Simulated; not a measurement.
**CHAl (singlet): correlated methods under varied settings at distance Al1–C2 = 2.556 Å**

What do other methods and options give for CHAl (singlet) at this geometry, and how long do they take?

Computed with an electronic-structure code, Gaussian basis. Level: the settings change from run to run.

21 further runs of the same task are left out: 1 for a known fault of the program, 18 that didn't finish, 2 set aside as unsound or not needed.

## 1. The system

The geometry derives from a PBE0/def2-TZVP stationary point (not a proven minimum). One bond is set to the value named and the two fragments are kept rigid.

3 atoms, charge 0, spin multiplicity 1.

Atoms are counted from 1 here; the program's logs count them from 0.

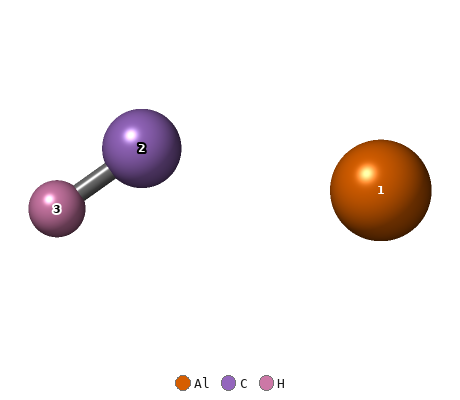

The structure; aluminium orange, carbon purple, hydrogen pink; atoms are numbered from 1 in the order of the file.

Coordinates:

| atom | x (Å) | y (Å) | z (Å) |
| --- | --- | --- | --- |
| Al1 | 0.0000 | -0.0912 | 1.9755 |
| C2 | 0.0000 | -0.3103 | -0.5711 |
| H3 | 0.0000 | 0.4014 | -1.4044 |

## 2. CCSD on RHF/6-31G

in.yaml reads:

```yaml
crystal:
  periodic: [false, false, false]
  atoms:
    - {symbol: Al, position_ang: [0.000000, -0.091196, 1.975481]}
    - {symbol: C, position_ang: [0.000000, -0.310250, -0.571115]}
    - {symbol: H, position_ang: [0.000000, 0.401446, -1.404366]}
basis:
  gaussian: {orbitals: 6-31G}
magnetization: {spin_polarized: false}
correlation: {method: ccsd, electrons: valence}
output: {forces: true}
```

Run with:

```console
$ dft run in.yaml --threads 1 --pin off --events-out ev --progress --plain --max-ram 2393MiB
```

Log, shortened:

```text
Functional definition: HF
  name "HF"
  cite "Fock, Z. Phys. 61, 126 (1930) doi:10.1007/BF01340294"
  parent pbe
[...]
297 factors; integrals over basis functions are off by at most 2.9e-4 eV
[...]
mean field -7622.39579010 eV, -280.1178786407 hartree, gradient 9.0e-6 eV, S^2 0.000000; 5 other end points of the search recorded, 0 dependent functions left out; unrestricted orbitals would lower it
determinant -7622.39579010 eV, -280.1178786407 hartree, with singles and doubles -7625.86077320 eV, -280.2452144210 hartree
determinant -7621.72778055 eV, -280.0933297427 hartree, with singles and doubles -7625.51433042 eV, -280.2324828838 hartree
determinant -7622.39579010 eV, -280.1178786407 hartree, with singles and doubles -7625.86785025 eV, -280.2454744977 hartree
determinant -7621.72778055 eV, -280.0933297427 hartree, with singles and doubles -7625.55049242 eV, -280.2338118126 hartree
[...]
unrestricted determinant -7623.44377799 eV, -280.1563914854 hartree, S^2 1.0638
6 core orbitals not correlated: weight in the atoms' cores, before any rotation towards them, 1.000 or more for the frozen orbitals, at most 0.000 for the correlated occupied ones
reference -7622.39579010 eV, -280.1178786407 hartree; 4, 4 occupied and 14, 14 virtual orbitals, 297 factors
second order -2.56559338 eV of doubles, -0.00000000 eV of singles
cycle   1  -3.47206170 eV  change   -1.6e-6 eV  update   3.5e-6
[...]
cycle   8  -3.47205766 eV  change    5.6e-9 eV  update   2.9e-7
WARN: the results are in doubt because among natural orbitals full CI differs from the method by -0.098 eV
[...]
Total energy: -7625.86784776 eV, -280.2454744064 hartree
Atom 0 at     0.000000    -0.091196     1.975481 Å, force     0.000000    -0.019398    -1.891192 eV/Å
Atom 1 at     0.000000    -0.310250    -0.571115 Å, force     0.000000    -0.856792     2.404348 eV/Å
Atom 2 at     0.000000     0.401446    -1.404366 Å, force    -0.000000     0.876189    -0.513156 eV/Å
Dipole moment:    -0.000000     0.326365     0.182509 e Å
In doubt: among natural orbitals full CI differs from the method by -0.098 eV
```

Run time: 1.7 s. Hardware: 1 thread of Arm Neoverse N1, shared host.

From the report: correlation -3.4721 eV; T1 0.042; largest double amplitude 0.08. The program marks this result as in doubt; its last lines say why.

## 3. CCSD(T) on UHF/def2-SVP

in.yaml reads:

```yaml
crystal:
  periodic: [false, false, false]
  atoms:
    - {symbol: Al, position_ang: [0.000000, -0.091196, 1.975481]}
    - {symbol: C, position_ang: [0.000000, -0.310250, -0.571115]}
    - {symbol: H, position_ang: [0.000000, 0.401446, -1.404366]}
basis:
  gaussian: {orbitals: def2-SVP}
magnetization: {spin_polarized: true, initial_magnetization: 0}
correlation: {method: ccsd_t, electrons: valence}
scf: {omitted_lower_state_checks: [cluster_reference]}
```

The command is unchanged.

Log, shortened:

```text
Functional definition: HF
  name "HF"
  cite "Fock, Z. Phys. 61, 126 (1930) doi:10.1007/BF01340294"
  parent pbe
[...]
357 factors; integrals over basis functions are off by at most 4.2e-4 eV
[...]
mean field -7621.38180667 eV, -280.0806154372 hartree, gradient 6.0e-8 eV, S^2 1.081745; 24 other end points of the search recorded, 0 dependent functions left out
6 core orbitals not correlated: weight in the atoms' cores, before any rotation towards them, 1.000 or more for the frozen orbitals, at most 0.000 for the correlated occupied ones
reference -7621.38180667 eV, -280.0806154372 hartree; 4, 4 occupied and 27, 27 virtual orbitals, 357 factors
second order -3.44618344 eV of doubles, -0.00000000 eV of singles
cycle   1  -4.02050023 eV  change   -5.7e-1 eV  update   8.6e-2
[...]
cycle  26  -4.52924611 eV  change    1.7e-6 eV  update   2.5e-6
perturbative correction -0.25175636 eV, -0.0092518757 hartree
WARN: the results are in doubt because among natural orbitals full CI differs from the method by +1.074 eV
Total energy: -7626.16280915 eV, -280.2563140373 hartree
In doubt: among natural orbitals full CI differs from the method by +1.074 eV
Checks for a lower state left out: cluster_reference
```

Wall time 3.8 s (1 thread of Arm Neoverse N1, shared host).

From the report: ⟨S²⟩ of the determinant 1.082 (pure singlet: 0.00); correlation -4.7810 eV; T1 0.040; largest double amplitude 0.12. The determinant is far from a pure spin state, so its energy mixes those of several spin states (harmless only where they are near-degenerate, as at dissociation). The program marks this result as in doubt; its last lines say why.

## 4. CCSDT(Q) on UHF/STO-3G

in.yaml reads:

```yaml
crystal:
  periodic: [false, false, false]
  atoms:
    - {symbol: Al, position_ang: [0.000000, -0.091196, 1.975481]}
    - {symbol: C, position_ang: [0.000000, -0.310250, -0.571115]}
    - {symbol: H, position_ang: [0.000000, 0.401446, -1.404366]}
basis:
  gaussian: {orbitals: STO-3G}
magnetization: {spin_polarized: true, initial_magnetization: 0}
hamiltonian: {pseudopotentials: {relativity: none}}
correlation: {method: ccsdt_q, electrons: outside_noble_gas, diis_vectors: 12}
scf: {lower_state_search: light}
```

Launched as before.

Log, shortened:

```text
Functional definition: HF
  name "HF"
  cite "Fock, Z. Phys. 61, 126 (1930) doi:10.1007/BF01340294"
  parent pbe
[...]
230 factors; integrals over basis functions are off by at most 3.7e-8 eV
[...]
mean field -7530.11504505 eV, -276.7266238104 hartree, gradient 2.4e-6 eV, S^2 1.054003; 15 other end points of the search recorded, 0 dependent functions left out
determinant -7530.11504505 eV, -276.7266238104 hartree, with singles and doubles -7532.44205619 eV, -276.8121398925 hartree
determinant -7528.72720715 eV, -276.6756217081 hartree, with singles and doubles -7531.29210345 eV, -276.7698799085 hartree
determinant -7528.06775780 eV, -276.6513873917 hartree, with singles and doubles -7529.93912134 eV, -276.7201587330 hartree
determinant -7527.72934262 eV, -276.6389508632 hartree, with singles and doubles -7529.93246871 eV, -276.7199142536 hartree
determinant -7527.51105377 eV, -276.6309288957 hartree, with singles and doubles -7530.02165244 eV, -276.7231916951 hartree
determinant -7527.50228409 eV, -276.6306066161 hartree, with singles and doubles -7529.19255548 eV, -276.6927229440 hartree
determinant -7527.13899225 eV, -276.6172558873 hartree, with singles and doubles -7529.01022599 eV, -276.6860224586 hartree
6 core orbitals not correlated: weight in the atoms' cores, before any rotation towards them, 1.000 or more for the frozen orbitals, at most 0.000 for the correlated occupied ones
reference -7530.11504505 eV, -276.7266238104 hartree; 4, 4 occupied and 5, 5 virtual orbitals, 230 factors
second order -1.18629726 eV of doubles, -0.00000000 eV of singles
cycle   1  -1.61556026 eV  change   -4.3e-1 eV  update   8.4e-2
[...]
cycle  32  -3.08043775 eV  change    3.5e-7 eV  update   2.6e-7
perturbative correction -0.01614257 eV, -0.0005932283 hartree
WARN: in the space of 8 natural orbitals, full CI finds another state of this spin 0.250 eV below this run's state, or below the method's energy where it doesn't find this run's state
WARN: the results are in doubt because among natural orbitals full CI differs from the method by +1.960 eV
Total energy: -7533.21162537 eV, -276.8404210381 hartree
In doubt: among natural orbitals full CI differs from the method by +1.960 eV
```

Run time: 3.7 s. Hardware: 1 thread of Arm Neoverse N1, shared host.

From the report: ⟨S²⟩ of the determinant 1.054 (pure singlet: 0.00); correlation -3.0966 eV; T1 0.050; largest double amplitude 0.55. The determinant is far from a pure spin state, so its energy mixes those of several spin states (harmless only where they are near-degenerate, as at dissociation). The program marks this result as in doubt; its last lines say why.

## 5. BCCD on UHF/def2-SVP

in.yaml reads:

```yaml
crystal:
  periodic: [false, false, false]
  atoms:
    - {symbol: Al, position_ang: [0.000000, -0.091196, 1.975481]}
    - {symbol: C, position_ang: [0.000000, -0.310250, -0.571115]}
    - {symbol: H, position_ang: [0.000000, 0.401446, -1.404366]}
basis:
  gaussian: {orbitals: def2-SVP}
magnetization: {spin_polarized: true, initial_magnetization: 0}
hamiltonian: {pseudopotentials: {relativity: none}}
correlation: {method: bccd, electrons: outside_noble_gas}
output: {forces: true}
```

Launched as before.

Log, shortened:

```text
Functional definition: HF
  name "HF"
  cite "Fock, Z. Phys. 61, 126 (1930) doi:10.1007/BF01340294"
  parent pbe
[...]
357 factors; integrals over basis functions are off by at most 4.2e-4 eV
[...]
mean field -7621.38180667 eV, -280.0806154372 hartree, gradient 6.0e-8 eV, S^2 1.081745; 36 other end points of the search recorded, 0 dependent functions left out
determinant -7621.38180667 eV, -280.0806154372 hartree, with singles and doubles -7625.85163829 eV, -280.2448787193 hartree
determinant -7621.36111333 eV, -280.0798549708 hartree, with singles and doubles -7625.83579276 eV, -280.2442964066 hartree
determinant -7620.40466669 eV, -280.0447062049 hartree, with singles and doubles -7624.58807935 eV, -280.1984437845 hartree
determinant -7620.39362704 eV, -280.0443005053 hartree, with singles and doubles -7625.12971486 eV, -280.2183485226 hartree
[...]
6 core orbitals not correlated: weight in the atoms' cores, before any rotation towards them, 1.000 or more for the frozen orbitals, at most 0.000 for the correlated occupied ones
reference -7621.38180667 eV, -280.0806154372 hartree; 4, 4 occupied and 27, 27 virtual orbitals, 357 factors
second order -3.44618344 eV of doubles, -0.00000000 eV of singles
cycle   1  -4.52091268 eV  change    8.3e-3 eV  update   1.2e-2
[...]
cycle   8  -4.51933566 eV  change   -3.4e-8 eV  update   1.2e-8
WARN: the results are in doubt because among natural orbitals full CI differs from the method by +0.985 eV
[...]
Total energy: -7625.90114233 eV, -280.2466979592 hartree
Atom 0 at     0.000000    -0.091196     1.975481 Å, force     0.000000    -0.270356    -2.709828 eV/Å
Atom 1 at     0.000000    -0.310250    -0.571115 Å, force    -0.000000     0.016412     3.140473 eV/Å
Atom 2 at     0.000000     0.401446    -1.404366 Å, force     0.000000     0.253944    -0.430645 eV/Å
Dipole moment:     0.000000     0.186025     0.520123 e Å
In doubt: among natural orbitals full CI differs from the method by +0.985 eV
```

It took 21 s on 1 thread of Arm Neoverse N1, shared host.

From the report: ⟨S²⟩ of the determinant 1.082 (pure singlet: 0.00); correlation -4.5193 eV; largest double amplitude 0.12. The determinant is far from a pure spin state, so its energy mixes those of several spin states (harmless only where they are near-degenerate, as at dissociation). The program marks this result as in doubt; its last lines say why.

(Part 1 of 2 ends here.)
